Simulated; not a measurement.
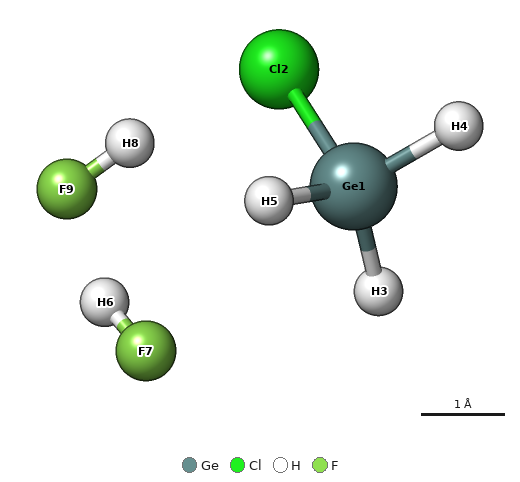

*The starting structure (ball-and-stick view, seen at a tilt; atoms are numbered from 1 in the order of the input). Sticks mark near contacts.*

# GeH5ClF2: nudged elastic band

System: GeH5ClF2.
Method: RKS PBE0-D4/def2-SVP.

Figures and captions count atoms from 1; the log counts them from 0 in places.

## Log
```
Functional definition: PBE0
  name "PBE0"
  cite "Adamo & Barone, J. Chem. Phys. 110, 6158 (1999) doi:10.1063/1.478522"
  cite "Perdew, Burke & Ernzerhof, Phys. Rev. Lett. 77, 3865 (1996) doi:10.1103/PhysRevLett.77.3865"
  parent pbe
  parameter a = 0.25
  parameter kappa = 0.804
  parameter beta = 0.06672455060314922
  exchange = (1 - a)*pbe_x(kappa = kappa, mu = beta*pi^2/3) + a*exact_x
  correlation = pbe_c(beta = beta)
1070 factors; integrals over basis functions are off by at most 4.5e-4 eV
mean field evaluation 1: about -74523.1310 eV, gradient 4.0e1 eV
mean field evaluation 2: about -74522.2487 eV, gradient 4.9e1 eV
mean field evaluation 4: about -74525.4410 eV, gradient 6.2e-1 eV
mean field evaluation 8: about -74525.4534 eV, gradient 4.9e-3 eV
mean field -74525.45342600 eV, -2738.7598982389 hartree, gradient 2.2e-5 eV, S^2 0.000000; 0 other end points of the search recorded, 0 dependent functions left out
the calculation of the forces begins
reference -74525.45344978 eV, -2738.7598991127 hartree; 36, 36 occupied and 67, 67 virtual orbitals, 1070 factors
1077 factors; integrals over basis functions are off by at most 7.9e-4 eV
mean field evaluation 16: about -74521.4115 eV, gradient 5.3e1 eV
mean field -74525.33263577 eV, -2738.7554592797 hartree, gradient 2.5e-5 eV, S^2 0.000000; 0 other end points of the search recorded, 0 dependent functions left out
[... from here on the field's lines of each further geometry are left out, up to the last ...]
WARN: NEB end point (image 0): max|allowed force component| = 1.480e-1 eV/Å (the criterion of neb.relax_end_points is 1.000e-2). That is over neb.f_tol: it is no minimum, so the barrier can be far off. Relax it first
WARN: NEB end point (image 6): max|allowed force component| = 2.627e-1 eV/Å (the criterion of neb.relax_end_points is 1.000e-2). That is over neb.f_tol: it is no minimum, so the barrier can be far off. Relax it first
NEB iter   1: max|band force component| = 3.501e0 eV/Å  barrier→ = 2.9615 eV  barrier← = 2.8331 eV  Δτ_max = 0.2000 Å  (181 SCF iters)
NEB iter   2: max|band force component| = 2.637e0 eV/Å  barrier→ = 1.6343 eV  barrier← = 1.5059 eV  Δτ_max = 0.2000 Å  (144 SCF iters)
NEB iter   3: max|band force component| = 1.623e0 eV/Å  barrier→ = 1.2352 eV  barrier← = 1.1068 eV  Δτ_max = 0.1448 Å  (141 SCF iters)
NEB iter   4: max|band force component| = 7.158e-1 eV/Å  barrier→ = 1.0299 eV  barrier← = 0.9015 eV  Δτ_max = 0.0955 Å  (139 SCF iters)
NEB iter   5: max|band force component| = 3.407e-1 eV/Å  barrier→ = 0.9913 eV  barrier← = 0.8629 eV  CI = image 3  Δτ_max = 0.1997 Å  (143 SCF iters)
NEB iter   6: max|band force component| = 4.698e-1 eV/Å  barrier→ = 0.9911 eV  barrier← = 0.8627 eV  CI = image 3  Δτ_max = 0.0998 Å  (140 SCF iters)
NEB iter   7: max|band force component| = 3.005e-1 eV/Å  barrier→ = 0.9839 eV  barrier← = 0.8555 eV  CI = image 3  Δτ_max = 0.0993 Å  (142 SCF iters)
NEB iter   8: max|band force component| = 8.627e-2 eV/Å  barrier→ = 0.9679 eV  barrier← = 0.8395 eV  CI = image 3  Δτ_max = 0.0704 Å  (140 SCF iters)
NEB iter   9: max|band force component| = 1.934e-1 eV/Å  barrier→ = 0.9610 eV  barrier← = 0.8326 eV  CI = image 3  Δτ_max = 0.0355 Å  (139 SCF iters)
NEB iter  10: max|band force component| = 1.025e-1 eV/Å  barrier→ = 0.9562 eV  barrier← = 0.8278 eV  CI = image 3  Δτ_max = 0.0711 Å  (142 SCF iters)
NEB iter  11: max|band force component| = 7.242e-2 eV/Å  barrier→ = 0.9507 eV  barrier← = 0.8222 eV  CI = image 3  Δτ_max = 0.0711 Å  (138 SCF iters)
NEB iter  12: max|band force component| = 3.886e-2 eV/Å  barrier→ = 0.9475 eV  barrier← = 0.8191 eV  CI = image 3  Δτ_max = 0.0316 Å  (139 SCF iters)
NEB iter  13: max|band force component| = 5.045e-2 eV/Å  barrier→ = 0.9465 eV  barrier← = 0.8181 eV  CI = image 3  Δτ_max = 0.0702 Å  (28 SCF iters)
NEB iter  14: max|band force component| = 5.169e-2 eV/Å  barrier→ = 0.9458 eV  barrier← = 0.8174 eV  CI = image 3  Δτ_max = 0.0213 Å  (143 SCF iters)
the calculation of the forces begins
reference -74525.34194319 eV, -2738.7558013211 hartree; 36, 36 occupied and 67, 67 virtual orbitals, 1076 factors
these checks for a lower state are left out or cut short: stability, starts, cluster_reference, orbital_swaps, neighbouring_geometries, increment
1077 factors; integrals over basis functions are off by at most 8.0e-4 eV
mean field -74525.33635570 eV, -2738.7555959846 hartree, gradient 1.7e-6 eV, S^2 0.000000; 0 other end points of the search recorded, 0 dependent functions left out
the calculation of the forces begins
reference -74525.33638066 eV, -2738.7555969021 hartree; 36, 36 occupied and 67, 67 virtual orbitals, 1077 factors
NEB iter  15: max|band force component| = 2.462e-2 eV/Å  barrier→ = 0.9459 eV  barrier← = 0.8175 eV  CI = image 3  CI's point: of a kind that is not told: the force calls were inconclusive, a negative curvature could not be distinguished from the path's own, the only one lies far off the path, or fixed occupations may fill a level only in part  Δτ_max = 0.0000 Å  (942 SCF iters)
```

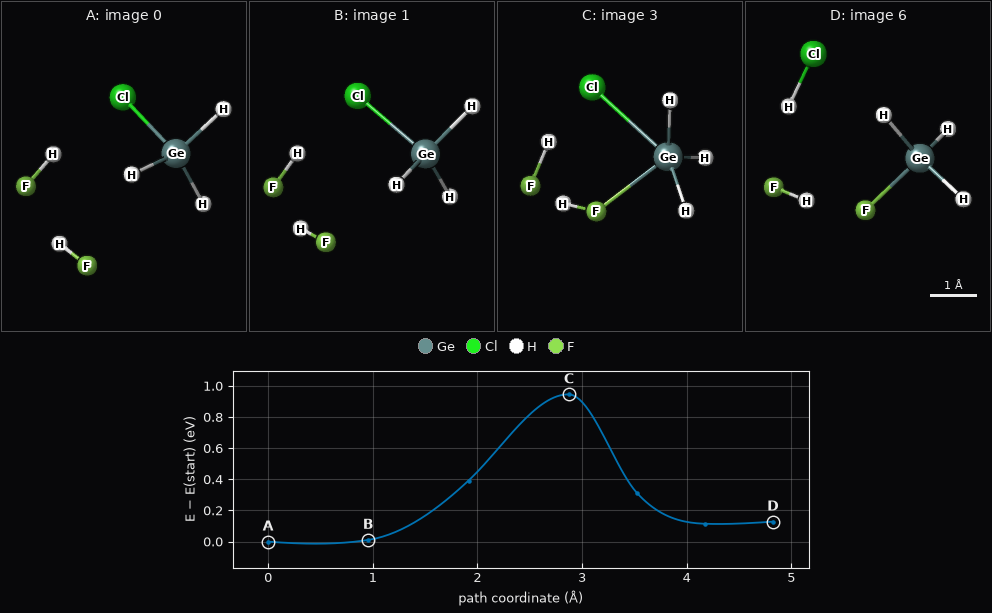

*Images of the last band (counted from 0; ball-and-stick, seen at a tilt) above the energy along the path; the line is a cubic interpolation that uses the forces.*

The highest image is number 3, 0.946 eV above the start and 0.817 eV above the end (the climbing image); the end lies 0.128 eV above the start. The path is 4.83 Å long. The band converged in 15 iterations. The end points carry forces over 0.1 eV/Å, so they aren't fully relaxed minima and the barriers are approximate.

```
Total energy: -74524.62817609 eV, -2738.7295708642 hartree
Atom 0 at    -0.841787    -0.755842    -0.621828 Å, force    -0.007753     0.014513     0.003208 eV/Å
Atom 1 at     0.708441    -0.881850     1.441368 Å, force     0.010553    -0.005015     0.008854 eV/Å
Atom 2 at     0.272775    -1.435128    -1.415021 Å, force     0.000107    -0.002212    -0.001960 eV/Å
Atom 3 at    -1.704989    -1.596906     0.324951 Å, force    -0.005939     0.001460    -0.009148 eV/Å
Atom 4 at    -1.822352    -0.056203    -1.592803 Å, force    -0.000286    -0.005935    -0.003327 eV/Å
Atom 5 at     0.602770     1.441171     0.171903 Å, force     0.007461     0.012624     0.002594 eV/Å
Atom 6 at    -0.289960     1.161249    -0.356957 Å, force    -0.006657    -0.018128    -0.000116 eV/Å
Atom 7 at     1.458410     0.576660     1.219356 Å, force     0.003680    -0.000416     0.003401 eV/Å
Atom 8 at     1.616690     1.546848     0.829033 Å, force    -0.001167     0.003109    -0.003507 eV/Å
Dipole moment:    -0.211918    -0.042579    -0.341820 e Å
```

## The last band as extended XYZ (Å, eV, eV/Å)
```
9
Properties=species:S:1:pos:R:3:forces:R:3 image=0 energy=-74525.57402
Ge   -0.8964   -1.2310   -0.0430   -0.0037   0.0552  -0.1318
Cl    0.2359   -0.6198    1.7397    0.0705   0.0173   0.1480
H     0.1433   -1.5805   -1.1013    0.0139  -0.0124  -0.0320
H    -1.6813   -2.4514    0.4467   -0.0238  -0.0299  -0.0003
H    -1.7957   -0.0502   -0.3910   -0.0269   0.0208  -0.0190
H     0.9151    1.6430   -0.8729    0.0154  -0.0140   0.0952
F     0.4854    1.2566   -1.6099   -0.0303  -0.0585   0.0554
H     1.1298    1.1358    1.1393    0.0352   0.0764  -0.0601
F     1.4638    1.8975    0.6924   -0.0503  -0.0549  -0.0555
9
Properties=species:S:1:pos:R:3:forces:R:3 image=1 energy=-74525.56307
Ge   -0.8892   -1.1912   -0.2363   -0.0067  -0.0173   0.0331
Cl    0.0333   -0.5083    1.6575   -0.0363   0.0045   0.0048
H     0.2715   -1.5661   -1.1576   -0.0009   0.0299  -0.0022
H    -1.6611   -2.4250    0.2507    0.0113  -0.0580  -0.0326
H    -1.8209   -0.1120   -0.7699   -0.0143   0.0200   0.0657
H     0.7782    1.7051   -0.5115    0.0237   0.0107  -0.0339
F     0.0912    1.4553   -1.1037    0.0355   0.0148  -0.0448
H     1.3778    0.9663    1.1551   -0.0153   0.0012   0.0061
F     1.8191    1.6759    0.7156    0.0031  -0.0057   0.0038
9
Properties=species:S:1:pos:R:3:forces:R:3 image=2 energy=-74525.18138
Ge   -0.8485   -1.0555   -0.4425   -0.0111  -0.1973   0.1068
Cl    0.3196   -0.6860    1.4608   -0.2559   0.0421  -0.0462
H     0.2568   -1.6504   -1.3161   -0.0393  -0.0699  -0.0321
H    -1.7718   -2.0459    0.2657   -0.0583  -0.3557  -0.1342
H    -1.7313   -0.0916   -1.2385    0.0446   0.1151   0.2736
H     0.6110    1.6525   -0.1041    0.0244   0.1568  -0.1148
F    -0.1459    1.4147   -0.6278    0.0852   0.2003  -0.1340
H     1.5060    0.8156    1.1835    0.0561   0.0931  -0.0110
F     1.8041    1.6467    0.8190    0.1544   0.0154   0.0918
9
Properties=species:S:1:pos:R:3:forces:R:3 image=3 energy=-74524.62815
Ge   -0.8418   -0.7558   -0.6218   -0.0078   0.0145   0.0032
Cl    0.7084   -0.8819    1.4414    0.0106  -0.0050   0.0089
H     0.2728   -1.4351   -1.4150    0.0001  -0.0022  -0.0020
H    -1.7050   -1.5969    0.3250   -0.0059   0.0015  -0.0091
H    -1.8224   -0.0562   -1.5928   -0.0003  -0.0059  -0.0033
H     0.6028    1.4412    0.1719    0.0075   0.0126   0.0026
F    -0.2900    1.1612   -0.3570   -0.0067  -0.0181  -0.0001
H     1.4584    0.5767    1.2194    0.0037  -0.0004   0.0034
F     1.6167    1.5468    0.8290   -0.0012   0.0031  -0.0035
9
Properties=species:S:1:pos:R:3:forces:R:3 image=4 energy=-74525.26128
Ge   -0.9493   -0.6098   -0.8171   -0.1359   0.1369  -0.1767
Cl    0.9062   -1.0072    1.5598    0.2865  -0.0138   0.2291
H     0.2523   -1.2855   -1.4803   -0.0145   0.0677   0.0318
H    -1.6669   -1.4483    0.2449    0.0761   0.1944   0.0347
H    -1.9505   -0.0306   -1.8134   -0.1696  -0.1285  -0.2743
H     0.7884    1.5123    0.3557    0.2191   0.1344   0.1072
F    -0.4152    1.0252   -0.2541   -0.1773  -0.2301   0.0367
H     1.4194    0.2190    1.3600   -0.0658  -0.3572   0.1278
F     1.6156    1.6249    0.8446   -0.0186   0.1961  -0.1163
9
Properties=species:S:1:pos:R:3:forces:R:3 image=5 energy=-74525.45934
Ge   -1.0468   -0.4701   -0.9407   -0.0074   0.0094   0.0026
Cl    1.2018   -1.3042    1.6696    0.0180   0.0060   0.0071
H     0.2293   -1.1277   -1.4638    0.0026   0.0029   0.0011
H    -1.7412   -1.2112    0.1997    0.0007   0.0106  -0.0015
H    -2.0081   -0.0484   -2.0596   -0.0021  -0.0073  -0.0071
H     0.7785    1.5314    0.4603   -0.0030   0.0024  -0.0014
F    -0.5364    1.1026   -0.2651   -0.0096  -0.0008  -0.0092
H     1.5230   -0.0486    1.4700    0.0007  -0.0227   0.0060
F     1.5999    1.5762    0.9298    0.0001  -0.0005   0.0024
9
Properties=species:S:1:pos:R:3:forces:R:3 image=6 energy=-74525.44560
Ge   -1.0849   -0.4039   -1.0197    0.0563  -0.0292   0.0610
Cl    1.4078   -1.4721    1.6450   -0.0474  -0.1707  -0.0198
H     0.0803   -1.2348   -1.5507    0.0097  -0.0361  -0.0254
H    -1.7265   -0.9438    0.2557   -0.0307  -0.0296   0.0150
H    -2.0962   -0.0015   -2.0961   -0.0289  -0.0144  -0.0266
H     0.7635    1.5216    0.5183   -0.0031  -0.0175  -0.0003
F    -0.3631    1.1523   -0.5485    0.0598   0.1005   0.0435
H     1.5849   -0.1870    1.6149   -0.0219   0.2627  -0.0642
F     1.4341    1.5690    1.1810    0.0063  -0.0657   0.0169
```

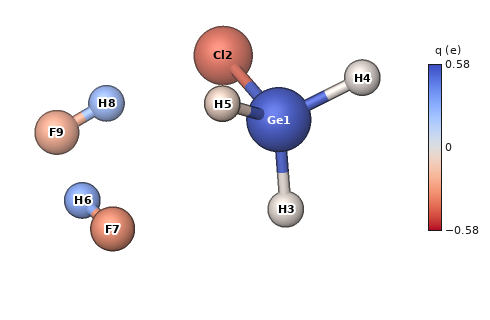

*Mulliken charges, as the colour of each atom (ball-and-stick view, seen at a tilt; atoms are numbered from 1 in the order of the input; Mulliken charges depend strongly on the basis).*

By element: Ge +0.55, Cl −0.43, H −0.08 to +0.32 and F −0.32 to −0.26 e.

This output came from the following input.

## Input
```yaml
crystal:
  periodic: [false, false, false]
  atoms:
    - {symbol: Ge, position_ang: [-0.896429, -1.230985, -0.043014]}
    - {symbol: Cl, position_ang: [0.235890, -0.619818, 1.739742]}
    - {symbol: H, position_ang: [0.143329, -1.580469, -1.101273]}
    - {symbol: H, position_ang: [-1.681310, -2.451429, 0.446704]}
    - {symbol: H, position_ang: [-1.795691, -0.050242, -0.391028]}
    - {symbol: H, position_ang: [0.915130, 1.643040, -0.872854]}
    - {symbol: F, position_ang: [0.485437, 1.256618, -1.609911]}
    - {symbol: H, position_ang: [1.129821, 1.135757, 1.139265]}
    - {symbol: F, position_ang: [1.463822, 1.897527, 0.692370]}
basis:
  gaussian: {orbitals: def2-SVP}
hamiltonian: {xc: pbe0, dispersion: d4}
neb:
  images: 5
  climbing: true
  max_iterations: 40
  initial_path: idpp
  final_atoms:
    - {symbol: Ge, position_ang: [-0.987834, -0.883896, -0.789128]}
    - {symbol: Cl, position_ang: [1.367508, -0.514860, 2.172544]}
    - {symbol: H, position_ang: [0.254657, -1.767291, -0.864582]}
    - {symbol: H, position_ang: [-1.686478, -0.877475, 0.567966]}
    - {symbol: H, position_ang: [-1.942158, -1.059592, -1.973106]}
    - {symbol: H, position_ang: [0.642204, 1.652290, -0.156432]}
    - {symbol: F, position_ang: [-0.385860, 0.776192, -1.004576]}
    - {symbol: H, position_ang: [1.476503, 0.644421, 1.599840]}
    - {symbol: F, position_ang: [1.261457, 2.030211, 0.447472]}
```

Launch command:
```bash
dft run in.yaml --threads 8 --pin off --events-out ev --progress --plain --max-ram 19148MiB
```

## Key numbers

| quantity | value |
| --- | --- |
| outcome | converged |
| highest image above the start | 0.946 eV |
| highest image above the end | 0.818 eV |
| dipole moment (one image of the band) | 1.94 D |
| hardware | 8 threads of Arm Neoverse V2, 23 GiB of memory available, shared host |
| wall time | 81 s (CPU time 8.7 min) |
| peak memory | 0.49 GiB |
